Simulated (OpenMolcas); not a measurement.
# Energy and gradient calculation of CuCl

The run: energy and gradient calculation of CuCl. Method and program: B3LYP/6-31G*, RKS (OpenMolcas 26.06).

The geometry comes from this level: PBE0-D4/def2-TZVP.

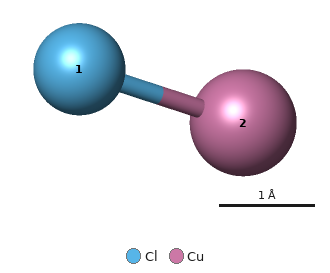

*The structure as given in the input (ball-and-stick view, seen at a tilt; atoms are numbered from 1 in the order of the input). Sticks mark near contacts.*

### The input
```
&GATEWAY
  BASLIB=$CurrDir
  COORD
  2
  angstrom
  Cl       0.898300      -0.345200       0.446400
  Cu      -0.868800       0.285000      -0.442400
  BASIS=6-31Gs
  GROUP=NoSym

&SEWARD
  GRIDINPUT
  Grid=UltraFine
  End of Grid

&SCF
  KSDFT=B3LYP
  THRESHOLDS=1e-10 1e-07 1e-07 1e-05
  PRORBITALS=1 1

&ALASKA
```

Machine: 1 thread of Arm Neoverse V1, 24 GiB of memory available, shared host.

Run as:
```bash
export MOLCAS_MEM=1860
pymolcas job.input > job.log
```

### Output
```
--- Start Module: gateway ---

                                              &GATEWAY

                       available to each process: 1.9 GB of memory, 1 thread

 Basis Set     1 Label: CL.6-31GS
 Basis set is read from library:.
 basistype.tbl is not found

 Basis Set     2 Label: CU.6-31GS
 Basis set is read from library:.
 basistype.tbl is not found

++    Symmetry information:
      ---------------------

                    Character Table for C1

                             E
                    a        1  x, y, xy, Rz, z, xz, Ry, yz, Rx, I
--

++    Basis set information:
      ----------------------

      Basis set label: CL.6-31GS.........

      Electronic valence basis set:
      ------------------
      Associated Effective Charge  17.000000 au
      Associated Actual Charge     17.000000 au
      Nuclear Model: Point charge

      Shell  nPrim  nBasis  Cartesian Spherical Contaminant
         s      16       4        X
         p      10       3        X
         d       1       1                 X

      Basis set label: CU.6-31GS.........

      Electronic valence basis set:
      ------------------
      Associated Effective Charge  29.000000 au
      Associated Actual Charge     29.000000 au
      Nuclear Model: Point charge

      Shell  nPrim  nBasis  Cartesian Spherical Contaminant
         s      22       5        X
         p      16       4        X
         d       4       2                 X
         f       1       1                 X
--

++    Molecular structure info:
      -------------------------

                    ************************************************
                    **** Cartesian Coordinates / bohr, angstrom ****
                    ************************************************

     Center  Label                x              y              z                     x              y              z
        1      CL1              1.697541      -0.652333       0.843574              0.898300      -0.345200       0.446400
        2      CU2             -1.641794       0.538572      -0.836015             -0.868800       0.285000      -0.442400
--

            Nuclear Potential Energy            125.66707726 au

--- Stop Module: gateway /rc=_RC_ALL_IS_WELL_ ---

--- Start Module: seward ---

                                              &SEWARD

                       available to each process: 1.9 GB of memory, 1 thread

               SEWARD will generate:
                  Multipole Moment integrals up to order  2
                  Kinetic Energy integrals
                  Nuclear Attraction integrals (point charge)
                  One-Electron Hamiltonian integrals
                  Velocity integrals
                  Orbital angular momentum around ( -0.4490   0.1132  -0.2361 )
                  Velocity quadrupole around ( -0.4490   0.1132  -0.2361 )
                  Two-Electron Repulsion integrals

                   Integrals are discarded if absolute value <: 1.00E-14
                   Integral cutoff threshold is set to       <: 1.00E-16

            Nuclear Potential Energy            125.66707726 au

      Basis set specifications :
      Symmetry species         a
      Basis functions           52

--- Stop Module: seward /rc=_RC_ALL_IS_WELL_ ---
--- Module seward spent 1 second ---

--- Start Module: scf ---

                                                &SCF

                       available to each process: 1.9 GB of memory, 1 thread

 ###############################################################################
 ###     Minimized-density-differences option turned off!                    ###
 ###############################################################################
++    Input section:
      --------------

      Header of the integral files:

      Cartesian coordinates in angstrom:
      -----------------------------------------------------
      No.  Label        X            Y            Z
      -----------------------------------------------------
       1   CL1        0.89830000  -0.34520000   0.44640000
       2   CU2       -0.86880000   0.28500000  -0.44240000
      -----------------------------------------------------
      Nuclear repulsion energy =  125.66707726
--

++    Orbital specifications:
      -----------------------

      Symmetry species               1
                                     a
      Frozen orbitals                0
      Occupied orbitals             23
      Secondary orbitals            29
      Deleted orbitals               0
      Total number of orbitals      52
      Number of basis functions     52
--

      Molecular charge                           0.000

      Numerical integration parameters
      --------------------------------
      Radial quadrature type:                         MHL
      Size of radial grid:                            99
      Lebedev angular grid:                           41
      Angular grid pruned with the crowding factor:  1.00E+10
                                 and fading factor:  1.00E+01
      Screening threshold for integral computation:   1.00E-11
      Radial quadrature accuracy:                     1.00E-25
      Maximum batch size:                             128
      AO values are stored on disk
      The same grid will be used for all iterations.

      DFT functional specifications
      -----------------------------
      Using Libxc version: 6.2.2
      Please cite the following reference:
      S. Lehtola, C. Steigemann, M. J.T. Oliveira, and M. A.L. Marques.,  SoftwareX 7, 1–5 (2018) doi:10.1016/j.softx.2017.11.002

      * B3LYP

++    Optimization specifications:
      ----------------------------

      SCF Algorithm: Conventional
      D(i)-D(i-1) density differences are used
      Number of density matrices in core                 5
      Maximum number of NDDO SCF iterations            400
      Maximum number of HF SCF iterations              400
      Threshold for SCF energy change             1.00E-10
      Threshold for density matrix                1.00E-07
      Threshold for Fock matrix                   1.00E-07
      Threshold for linear dependence             1.00E-09
      Threshold at which DIIS is turned on        1.50E-01
      Maximum depth in the DIIS procedure                5
      Maximum depth in the BFGS Hessian update          30
      Threshold at which QNR/C2DIIS is turned on  7.50E-02
      Threshold for Norm(delta) (QNR/C2DIIS)      1.00E-05
      All orbitals punched on: SCFORB
--

      Input vectors read from INPORB
      Orbital file label: *Guess orbitals

++ Convergence information
                                   B3LYP      iterations: Energy and convergence statistics

Iter     Tot. B3LYP      One-elec.       Two-elec.     Energy      Max Dij or  Max Fij      DNorm      TNorm      AccCon     Time
         Energy          Energy          Energy        Change      Delta Norm                                                in Sec.

 The total and one-electron energies are shifted by a value of      2000. a.u.

   1  -100.313508616 -1260.229725615  1034.249139737   0.00E+00    8.36E-01*   1.36E-01*    1.08E+01   2.80E+02   None         0.
   2   -99.793156152 -1215.081766431   989.621533019   5.20E-01*   3.25E-01*   6.84E-02*    3.24E+00   2.74E+02   EDIIS        0.
   3  -100.416936859 -1252.677388613  1026.593374492  -6.24E-01*   4.00E-01*   5.34E-02*    1.71E+00   2.79E+02   EDIIS        0.
   4  -100.352282355 -1243.717490200  1017.698130584   6.47E-02*   1.31E-01*   3.19E-02*    1.24E+00   2.78E+02   EDIIS        0.
   5  -100.433653556 -1255.317343791  1029.216612974  -8.14E-02*   1.84E-01*   2.19E-02*    4.01E-01   2.80E+02   c2DIIS       0.
   6  -100.424124208 -1248.613574132  1022.522372662   9.53E-03*   1.48E-02*   1.46E-02*    6.10E-01   2.79E+02   c2DIIS       0.
   7  -100.443647651 -1251.925770423  1025.815045511  -1.95E-02*   1.24E-02*   1.99E-03*    6.33E-02   2.79E+02   QNRc2DIIS    0.
   8  -100.443640724 -1251.704159278  1025.593441293   6.93E-06*   6.50E-03*   2.72E-03*    4.47E-02   2.79E+02   QNRc2DIIS    0.
   9  -100.443715780 -1251.760349064  1025.649556022  -7.51E-05*   1.87E-03*   6.40E-04*    2.33E-02   2.79E+02   QNRc2DIIS    0.
  10  -100.443717758 -1251.859640943  1025.748845924  -1.98E-06*   1.53E-03*   6.88E-04*    8.17E-03   2.79E+02   QNRc2DIIS    0.
  11  -100.443718704 -1251.786071220  1025.675275255  -9.46E-07*   4.78E-04*   3.17E-04*    4.91E-03   2.79E+02   QNRc2DIIS    0.
  12  -100.443719374 -1251.803007437  1025.692210802  -6.70E-07*   3.30E-05*   8.08E-06*    2.01E-03   2.79E+02   QNRc2DIIS    0.
  13  -100.443719375 -1251.803217366  1025.692420730  -7.20E-10*   8.66E-06    3.28E-06*    1.37E-04   2.79E+02   QNRc2DIIS    0.
  14  -100.443719375 -1251.803241519  1025.692444882  -9.64E-11    1.08E-06    1.10E-07*    4.05E-05   2.79E+02   QNRc2DIIS    0.
  15  -100.443719375 -1251.803243594  1025.692446957  -1.36E-12    1.22E-07    1.99E-08     3.63E-06   2.79E+02   QNRc2DIIS    0.

       Convergence after  15 Iterations
--

 *****************************************************************************************************************************
 *                                             SCF/KS-DFT Program, Final results                                             *
 *                                                       Final Results                                                       *
 *****************************************************************************************************************************

::    Total KS-DFT energy                           -2100.4437193753
      One-electron energy                           -3251.8032435939
      Two-electron energy                            1025.6924469574
      Nuclear repulsion energy                        125.6670772612
      Kinetic energy (interpolated)                  2097.8003083172
      Virial theorem                                    1.0012600871
      Total spin, S(S+1)                                0.0000000000
      Total spin, S                                     0.0000000000
      Max non-diagonal density matrix element           0.0000002059
      Max non-diagonal Fock matrix element              0.0000000211

      All orbitals with orbital energies smaller than  E(LUMO)+0.5 are printed

++    Molecular orbitals:
      -------------------

      Title: RKS-DFT orbitals

      Molecular orbitals for symmetry species 1: a

          Orbital            1         2         3         4         5         6         7         8         9        10
          Energy         -322.9619 -101.4778  -38.7878  -34.0014  -33.9919  -33.9919   -9.4105   -7.1705   -7.1654   -7.1654
          Occ. No.          2.0000    2.0000    2.0000    2.0000    2.0000    2.0000    2.0000    2.0000    2.0000    2.0000

          Orbital           11        12        13        14        15        16        17        18        19        20
          Energy           -4.2677   -2.7793   -2.7542   -2.7542   -0.7634   -0.3470   -0.3022   -0.3022   -0.2310   -0.2310
          Occ. No.          2.0000    2.0000    2.0000    2.0000    2.0000    2.0000    2.0000    2.0000    2.0000    2.0000

          Orbital           21        22        23        24        25        26        27        28        29        30
          Energy           -0.2281   -0.2255   -0.2255   -0.1134   -0.0026   -0.0026    0.0532    0.1314    0.2148    0.2148
          Occ. No.          2.0000    2.0000    2.0000    0.0000    0.0000    0.0000    0.0000    0.0000    0.0000    0.0000

          Orbital           31
          Energy            0.3039
          Occ. No.          0.0000

--

++    Molecular charges:
      ------------------

      Mulliken charges per centre and basis function type
      ---------------------------------------------------

                CL1     CU2
      1s       5.9244  6.8666
      2px      3.6539  4.0631
      2pz      3.8573  4.0810
      2py      3.8916  4.0840
      3d2+     0.0037  1.8716
      3d1+     0.0044  1.8325
      3d0      0.0017  1.9719
      3d1-     0.0010  1.9760
      3d2-     0.0032  1.9097
      4f3+     0.0000  0.0004
      4f2+     0.0000  0.0004
      4f1+     0.0000  0.0005
      4f0      0.0000  0.0002
      4f1-     0.0000  0.0001
      4f2-     0.0000  0.0004
      4f3-     0.0000  0.0005
      Total   17.3412 28.6588

      N-E     -0.3412  0.3412

      Total electronic charge=   46.000000

      Total            charge=   -0.000000
--

++    Molecular properties:
      ---------------------

      Charge (e):
                      =   -0.0000
      Dipole Moment (debye):
      Origin of the operator (angstrom)=   -0.2376    0.0599   -0.1249
                   X= -4.2102E+00               Y=  1.5015E+00               Z= -2.1176E+00           Total=  4.9462E+00
      Quadrupole Moment (debye*angstrom):
      Origin of the operator (angstrom)=   -0.2376    0.0599   -0.1249
                  XX= -2.4322E+01              XY= -6.3525E-01              XZ=  8.9592E-01              YY= -2.5876E+01
                  YZ= -3.1951E-01              ZZ= -2.5652E+01
      In traceless form (debye*angstrom)
                  XX=  1.4427E+00              XY= -9.5287E-01              XZ=  1.3439E+00              YY= -8.8939E-01
                  YZ= -4.7927E-01              ZZ= -5.5328E-01
--

--- Stop Module: scf /rc=_RC_ALL_IS_WELL_ ---
--- Module scf spent 4 seconds ---

--- Start Module: alaska ---

                                              &ALASKA

                       available to each process: 1.9 GB of memory, 1 thread

                     Threshold for contributions to the gradient: 1.000E-07

                    ********************************************
                    * Symmetry Adapted Cartesian Displacements *
                    ********************************************

           Irreducible representation : a
           Basis function(s) of irrep: x, y, xy, Rz, z, xz, Ry, yz, Rx, I

 Basis Label        Type   Center Phase
   1   CL1          x         1     1
   2   CL1          y         1     1
   3   CL1          z         1     1
   4   CU2          x         2     1
   5   CU2          y         2     1
   6   CU2          z         2     1

                     No automatic utilization of translational and rotational invariance of the energy is employed.

 Rotational correction to the DFT gradient is turned off due to close-to-degeneracy problems!

 DFT contribution computed for a moving grid.

 Conventional ERI gradients!

 **************************************************
 *              Molecular gradients               *
 **************************************************

  Irreducible representation: a
 ------------------------------------------------------------------------------------------
                              X                       Y                       Z
 ------------------------------------------------------------------------------------------
  CL1               1.52327292136967E-02   -5.43244069416104E-03    7.66162057906783E-03
  CU2              -1.52327292136896E-02    5.43244069415749E-03   -7.66162057907138E-03
 ------------------------------------------------------------------------------------------

--- Stop Module: alaska /rc=_RC_ALL_IS_WELL_ ---
--- Module alaska spent 2 seconds ---

.##################.
.# Happy landing! #.
.##################.

    Timing: Wall=7.46 User=6.31 System=1.14
```

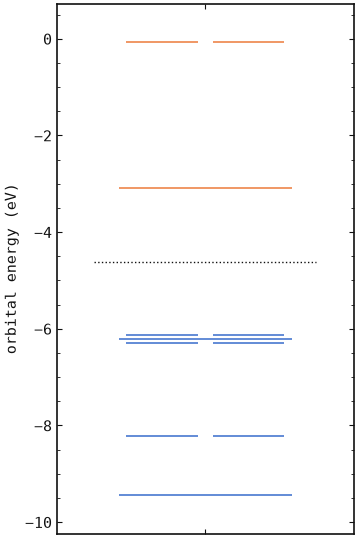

*Orbital energies near the frontier; the dotted line parts filled from empty levels, and levels within 0.02 eV of each other stand side by side.*

Highest filled −6.14 eV, lowest empty −3.09 eV, 3.05 eV apart.

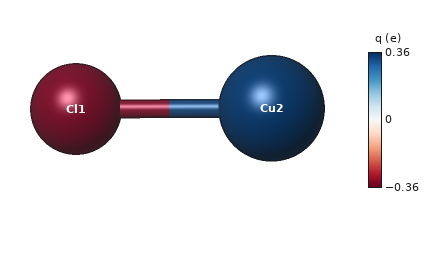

*Mulliken charges, as the colour of each atom (ball-and-stick view, seen at a tilt; atoms are numbered from 1 in the order of the input).*

By element: Cl −0.34 and Cu +0.34 e.

### Summary

- outcome: converged
- total energy: −2100.443719 hartree
- basis functions: 52
- largest force: 0.920 eV/Å
- HOMO: −6.14 eV
- LUMO: −3.09 eV
- dipole moment: 4.95 debye
- wall time: 7.8 s
- peak memory: 0.38 GiB
